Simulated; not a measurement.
# HfNBr monolayer: valence photoemission at four photon energies

HfNBr monolayer, a = 3.605 Å in the plane. Calculated with the PBEsol functional (a plane-wave cutoff of 420 eV and 12 × 12 × 1 k-points). Each shell's density of states is weighted with its atomic cross section and broadened (Gaussian of 0.45 eV, Lorentzian of 0.1 eV growing by 0.05 eV per eV of depth). Atoms further below the surface count less.

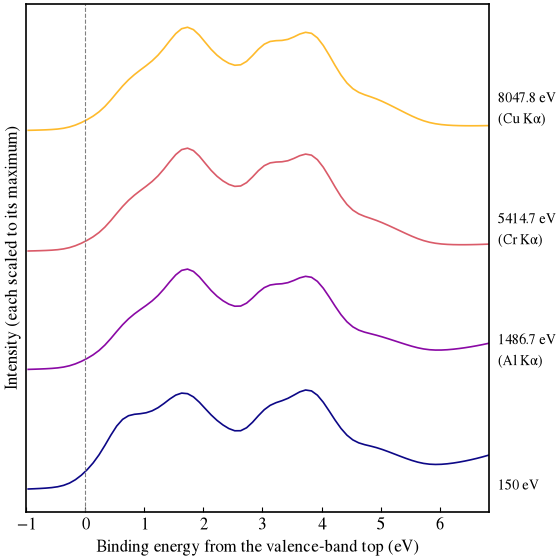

Shares of the plotted intensity:

| photon energy | Br 4p (%) | N 2p (%) | Hf 5d (%) | Hf 4f (%) |
| --- | --- | --- | --- | --- |
| 150 eV | 28 | 41 | 3 | 25 |
| 1486.7 eV (Al Kα) | 52 | 1 | 23 | 22 |
| 5414.7 eV (Cr Kα) | 59 | 0 | 30 | 6 |
| 8047.8 eV (Cu Kα) | 59 | 0 | 29 | 4 |

Br 4p gives 28 % of the plotted intensity at 150 eV and 59 % at 8047.8 eV. Other strong lines lie outside the plot: Hf 4f at 10.9 eV and Br 4s at 14.1 eV (with 5414.7 and 8047.8 eV photons). Measured levels of such inner shells lie deeper. Spin–orbit coupling, left out here, splits the Hf 4f line. With the lifetime broadening chosen here, their tails reach into the plot and count in the shares.

The levels are Kohn–Sham ones, so measured peaks can lie elsewhere, and satellites and background are missing. Spin–orbit coupling is left out; it splits the Hf 4f level in two, over 1 eV apart. PBEsol also puts this level too high.

Cost of the run (SCF, states at listed k-points, fields at the nuclei and DOS, PBEsol, HfBrN, 6 atoms, k-mesh 12×12×1, cutoff 420 eV): 6.5 s of wall time on 4 threads of AMD EPYC 9R14 (Zen 4), shared host.
